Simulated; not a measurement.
# Na_Al in AlN (P6_3mc), charge +1, part 2 of 2

Aim: the structure, spin and electronic states of Na_Al in AlN (P6_3mc) with charge +1. The model is a cell of 72 host atoms with 1 Al taken out and 1 Na put in.

Plane-wave PAW DFT, r2SCAN; relaxation and single points of a defect supercell at fixed charge in a uniform background.

So far: Set-up; Relaxing the atoms, r2SCAN.

### Step 3. Single point

Level of this step: plane-wave PAW DFT, r2SCAN; single point of a charged defect supercell on the structure relaxed with r2SCAN; PAW set soft_1.

Defect states can disperse in a cell of this size, so the energy is taken again at a 2×2×2 shifted mesh, on the relaxed structure. This run also reports how far each state near the gap is spread, and the spin density at the nuclei.

The sampling is now a 2×2×2 shifted mesh.

The input, qp1_M1.point/input.yaml:

```yaml
crystal:
  checkpoint: "../qp1_M1.relax.run"
  host: checkpoint
total_charge: 1
basis:
  ecutwfc: 500
  xc_grid: 2
hamiltonian:
  xc: r2scan
  pseudopotentials: { kind: paw, paw: { folder: soft_1 } }
kpoints:
  mp_grid: { grid: [2, 2, 2], shift: [0.5, 0.5, 0.5] }
magnetization:
  spin_polarized: true
  initial_magnetization: 1
  spin_locking: { lock_magnetization: hard }
scf:
  occupations: { method: fermi_dirac, width: 0.01 }
  max_iter: 60
output:
  forces: true
  eigenvalues: true
  charged_corrections:
    epsilon: [4.49, 4.49, 4.72]
    static_epsilon: [8.15, 8.15, 9.65]
    defect_position: [0.444444, 0.555556, 0.499602]
  eigenstates: { localisation: true }
  populations: true
  efg: {}
  band_densities: [{ bands: [v1, v1] }, { bands: [c1, c1] }]
  write_density: true
  write_potential: true
  volumetric_format: npy
checkpoint:
  read: "../qp1_M1.relax.run"
  write: "../qp1_M1.point.run"
  compress: false
  write_wavefunctions: false
  write_every: 100000
```

On the command line:

```console
> dft run input.yaml --threads 4 --pin off --max-ram 15073MiB --backend cpu --events-out ev --progress --plain --runs-dir out
```

Numbers of over 12 decimals in the logs are rounded to 6 here.

Output:

```text
[...]
crystal.checkpoint: the structure is that of <dir>, a `relax` run, at its step 8: its result, under r2scan at a charge of 1 e; 72 atoms read, 0 with a starting moment; crystal.structure_sha256 for this input is
[...]
Crystal: 72 atoms, lattice volume = 748.907 Å³
Basis set: ecut = 500 eV, 18913 PW (Γ), exchange–correlation on 144×144×150 points (8 copies of the dense FFT grid, shifted against one another)
Bands: 219, of which v1, the nominal top of the filled ones, is band 147 counted from 1 (146 counted from 0)
Symmetry: 1 space group operations
[...]
k-points: 4 of 8 (time reversal used)
[...]
Stability of the state it starts from, as read at its close in the collinear treatment: not read, because the mixer in use, unlike msr1, does not test its closes by its own steps (another_mixer); its run was given moments
Starting moments: Σ|m| = 1 μB on 72 of 72 sites; this step starts from the density that it was given
[...]
SCF iter  11: F=-34373.526071 eV  HF=-34373.526071 eV  |F-HF|=9.01e-9  |Δ(HF+E_count)|=   3.70e-8  Δρ=1.68e-6 (↑1.56e-6 ↓1.68e-6)  dr2=4.88e-8  dr2_τ=4.87e-10  dr2_m=9.93e-10  M=1.000 μB ∫|m|=3.186 μB  ethr=3.41e-11  ⟨swp⟩=11.5  Hψ=10704  notcnv=0
SCF 1 converged in 11 iterations: F = -34373.526071 eV  dr2 = 4.88e-8
[...]
this state was not tested for a lower state beside it, because the mixer in use, unlike msr1, does not test its closes by its own steps (another_mixer; see scf.mixing.algorithm and scf.lower_state_search)
SCF converged after 11 iterations
Magnetization: 1.0000 μB (147.0000 up, 146.0000 down)
Absolute magnetization: 3.1950 μB (∫|ρ↑−ρ↓|, with the PAW one-centre terms)
[...]
Per-site moments (μB) at R_I (Å): [(-0.000129531, 0.776444), (-0.000637045, 0.768967), (0.00328677, 0.771452), [... 69 left out ...]
Free energy (F): -34373.526071 eV
[...]
Internal energy: -34373.526071 eV  (E = F + TS)
E sigma→0 (E₀):  -34373.526071 eV
Fermi energy:    7.289258 (↑ 7.115532, ↓ 7.296717) eV
[...]
--- Forces (eV/Å), atoms counted from 1 ---
  atom   1  Al     0.00740729    -0.02580558    -0.03053249
  atom   2  Al     0.04297894     0.09182743     0.00083901
  [... 8 atoms left out ...]
  atom  11  N      0.04140862     0.00861426     0.02698034
  [... 14 atoms left out ...]
  atom  26  Al    -0.05007849    -0.11736443     0.00409300
  [... 6 atoms left out ...]
  atom  33  Al    -0.00835091     0.00457117    -0.16511340
  atom  34  Na    -0.01119929     0.00923075    -0.00589471
  atom  35  N      0.09506363    -0.05871055     0.00763185
  atom  36  N     -0.00800639     0.01033276    -0.00175064
  atom  37  Al     0.05848727    -0.02423807     0.00617970
  [... 2 atoms left out ...]
  atom  40  N     -0.02036345     0.00681634     0.05444452
  [... 2 atoms left out ...]
  atom  43  N      0.01044154    -0.03887908     0.01549901
  [... 14 atoms left out ...]
  atom  58  Al     0.08483113     0.10063546     0.01751960
  [... 14 atoms left out ...]
  max |Σ_I F_I| component: 3.17e-2 eV/Å
--- PAW observables at the nuclei: V_zz in 10²¹ V/m², potentials from the cell's mean, atoms counted from 1 ---
  [... 20 lines on atoms farther from the defect left out ...]
  atom  11  N  V_zz =    +8.108611   η = 0.0169   by run symmetry: allowed
            electrostatic potential = -515.933214 V   contact ρ = 1413.292585 e/Å³   contact ρ_s (e/Å³): all electrons +0.587217, valence +1.261373
  [... 28 lines on atoms farther from the defect left out ...]
  atom  26  Al V_zz =    -1.344545   η = 0.1912   by run symmetry: allowed
[...]
atom  33  Al V_zz =    +0.419892   η = 0.6507   by run symmetry: allowed
[...]
atom  34  Na V_zz =    -0.788140   η = 0.9065   by run symmetry: allowed
[...]
atom  35  N  V_zz =    +3.238991   η = 0.0534   by run symmetry: allowed
[...]
atom  36  N  V_zz =    +0.445250   η = 0.3707   by run symmetry: allowed
[...]
atom  37  Al V_zz =    +1.459877   η = 0.0360   by run symmetry: allowed
[...]
atom  40  N  V_zz =    +9.420736   η = 0.0122   by run symmetry: allowed
[...]
atom  43  N  V_zz =    +8.113097   η = 0.0166   by run symmetry: allowed
[...]
atom  58  Al V_zz =    -1.355921   η = 0.1977   by run symmetry: allowed
[...]
F Makov-Payne    = n/a  (the rows are of the electrons' constant alone; dft place-levels tells what screens the charge)
[...]
--- Band table (eV; the first three rows and the last of 8) ---
[...]
[... further k-points left out ...]
--- Löwdin populations: 72 sites ---
  site symbol       q [e]    m [muB]
     0     Al      1.8519     0.0002
     1     Al      1.8699    -0.0185
  [... 8 atoms left out ...]
    10      N      5.8600     0.6786
  [... 14 atoms left out ...]
    25     Al      1.8735    -0.0106
  [... 6 atoms left out ...]
    32     Al      1.8688    -0.0075
    33     Na      8.1760     0.0008
    34      N      6.0169     0.2934
    35      N      6.0485     0.0379
    36     Al      1.8642     0.0219
  [... 2 atoms left out ...]
    39      N      5.8131    -0.7516
  [... 2 atoms left out ...]
    42      N      5.8600     0.6786
  [... 14 atoms left out ...]
    57     Al      1.8735    -0.0107
  [... 14 atoms left out ...]
  spilling = 0.008058 (of n_electrons = 293.000000)
--- Band densities, each state counted as filled ---
  window                                       electrons  max residual (eV)  cut levels
  bands: [v1, v1]                    1.000000 + 1.000000             2.6e-4           0
  bands: [c1, c1]                    1.000000 + 1.000000             2.5e-4           0
```

Run time: 3.6 min. Hardware: 4 threads of Arm Neoverse V1, shared host; peak memory 4.6 GiB; 14 min of CPU time.

Under r2SCAN at a 2×2×2 shifted mesh the largest force component on this structure is 0.17 eV/Å, so it isn't at rest in these settings.

States next to the filling edge at the first k-point, on the run's own zero (eigenstates.tsv). The participation number counts the atoms that a state is spread over, of 72; bands count from 0.

```csv
spin,band,energy (eV),occupation,participation,largest share on,share
down,140,6.318,1.00,37.6,N51,0.06
down,141,6.423,1.00,38.4,N52,0.06
down,142,6.478,1.00,40.2,N68,0.05
down,143,6.519,1.00,33.2,N35,0.08
down,144,6.586,1.00,42.7,N23,0.04
down,145,6.987,1.00,6.2,N35,0.37
down,146,7.612,0.00,5.3,N43,0.30
down,147,7.811,0.00,6.7,N11,0.23
down,148,12.857,0.00,63.7,Al18,0.03
down,149,12.890,0.00,57.4,Al53,0.04
down,150,13.010,0.00,64.5,N72,0.03
up,141,6.276,1.00,38.9,N20,0.05
up,142,6.384,1.00,37.4,N35,0.06
up,143,6.413,1.00,38.0,N35,0.05
up,144,6.501,1.00,38.4,N35,0.05
up,145,6.579,1.00,40.5,N24,0.04
up,146,6.632,1.00,8.6,N35,0.31
up,147,7.627,0.00,3.0,N40,0.56
up,148,12.836,0.00,64.6,Al18,0.03
up,149,12.864,0.00,58.3,Al53,0.03
up,150,13.000,0.00,64.7,N72,0.03
up,151,13.098,0.00,61.2,Al5,0.03
```

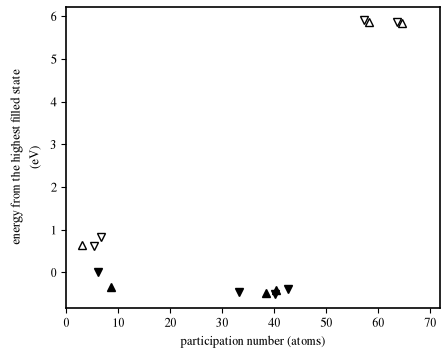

States next to the filling edge at the first k-point: energy against spread. Filled marks are occupied, open marks empty; triangles up and down are the spins.

Under r2SCAN at the first k-point of a 2×2×2 shifted mesh, the highest filled state is spin down, spread over 6 of 72 atoms, and the lowest empty one, 0.62 eV above it, is spin down, spread over 5 of 72 atoms.

Löwdin populations of the atoms near the centre, and their excess over far atoms of the same element, which can also hold differences between inequivalent host sites (the log counts sites from 0):

```csv
atom,distance from the centre (Å),electrons,excess
Na34,0.06,8.176,-
N35,2.11,6.017,-0.039
N43,2.21,5.860,-0.196
N11,2.21,5.860,-0.196
N40,2.21,5.813,-0.243
N36,3.04,6.048,-0.008
Al33,3.09,1.869,0.017
Al26,3.12,1.874,0.021
```

The largest moments in the atoms' spheres: N40 -0.51, N11 0.45, N43 0.45, N35 0.19, N59 0.09, N27 0.09 μB.

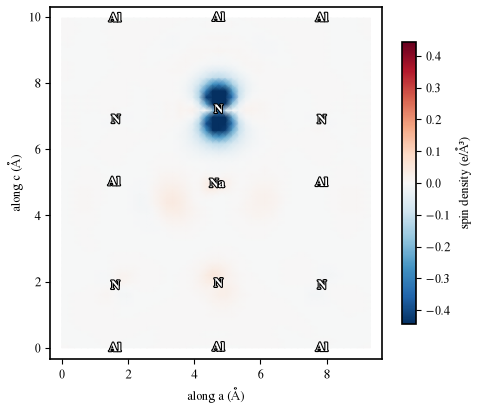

Spin density in the ac plane at fractional y = 0.556, through the centre, with atoms of Al and N and Na within 0.45 Å of it.

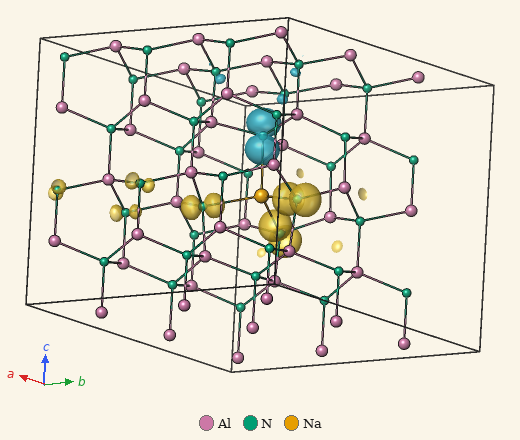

Surfaces of spin density = ±0.11 e/Å³, which hold about 50 % of the integral of its size. The two colours are the two signs.

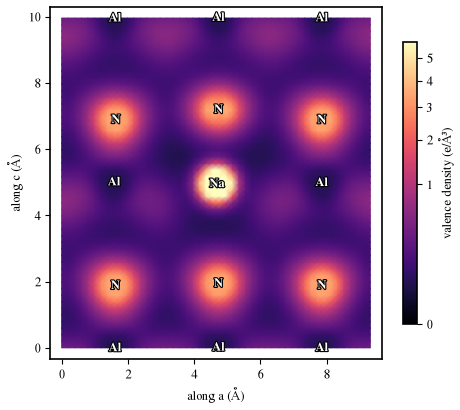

Valence density in the ac plane at fractional y = 0.556, through the centre, with atoms of Al and N and Na within 0.45 Å of it. It is the smooth field of the valence electrons, not physical close to the nuclei. The colour scale is stretched toward low values.

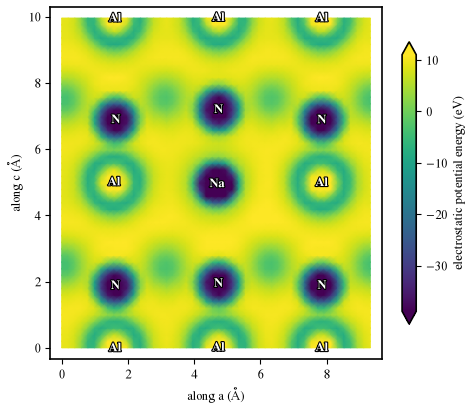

Electrostatic potential energy in the ac plane at fractional y = 0.556, through the centre, with atoms of Al and N and Na within 0.45 Å of it. With pseudopotentials it is smooth inside the atoms' cores, unlike the true potential.

From the caveats of place-levels on the r2SCAN run of this state at a 2×2×2 shifted mesh, each cut to its opening words:

- charge +1 (1 μB): its alignment with the host at atomic sites is doubtful: the mean over the far sites moves by -0.0688 eV from their farther parts to their nearer, more than [...]
- charge +1 (1 μB): its displacements don't fall off away from the defect: farther atoms stand 0.017 Å off the host's places
- charge +1 (1 μB): flagged: stability check not made

### Step 4. Summary of results

```yaml
charge: +1
total_moment: 1.00 μB, locked in the input
energy_over_the_lowest_state_of_this_charge_uncorrected: 0.09 eV
energy_gained_in_the_first_finished_relaxation_of_this_state_as_set_up: 4.27 eV, from the randomly displaced start
largest_displacement_from_the_ideal_sites: 0.32 Å
neighbours_of_na34: N 2.16, N 2.18, N 2.18, N 2.24, N 3.01, Al 3.10, Al 3.11, Al 3.11, Al 3.11, Al 3.11, Al 3.15, Al 3.15, Al 3.16, Al 3.16 Å
correction_by_place_levels_image_charge_and_alignment_r2scan: 0.16 eV
move_of_na34_off_its_site: 0.06 Å
highest_filled_state_at_the_first_k_point: spin down, spread over 6 of 72 atoms
lowest_empty_state_at_the_first_k_point: 0.62 eV above it, spin down, spread over 5 of 72 atoms
largest_moment_in_an_atom_s_sphere: -0.51 μB on N40
```

At charge +1 the cell relaxes by 4.27 eV from its start (a figure that depends in part on that start) in its first finished relaxation; after the last one (r2SCAN) atoms stand up to 0.32 Å from the ideal sites; at the first k-point the highest filled state is spread over 6 of 72 atoms and the lowest empty one lies 0.62 eV above it. place-levels (r2SCAN) holds charge +1 at 3 μB (lowest) and 1 μB (0.08 eV over the lowest), and puts (+1/0) at 0.30 eV above the valence top, with a gap of 4.88 eV. Another run of this charge, with another spin or start, lies 0.09 eV lower under r2SCAN at a 2×2×2 shifted mesh, a margin that sampling or further relaxation can turn. The energy fell by 4.274 eV from the randomly displaced start; against the sites as typed, N11 ends farthest off, by 0.32 Å. What this leaves open: r2SCAN makes the gap too small and tends to spread out bound carriers; force components of up to 0.17 eV/Å remain in a run at the final settings.

[Logs are printed without paths, hosts, clocks, repeated set-up lines and the standing remarks that a program may print on its own settings, such as how far it seeks lower states.]

[Hosts, paths, dates, database ids (printed as entryN), source tags and the programs' standing remarks are cut or masked in the printed files.]

[A defect's name tells the site on which it was built; relaxed atoms can leave that site.]

[For some hosts the program warned that the k-mesh of the response run may be too coarse for force constants and the static dielectric constant; such warnings are not shown here.]
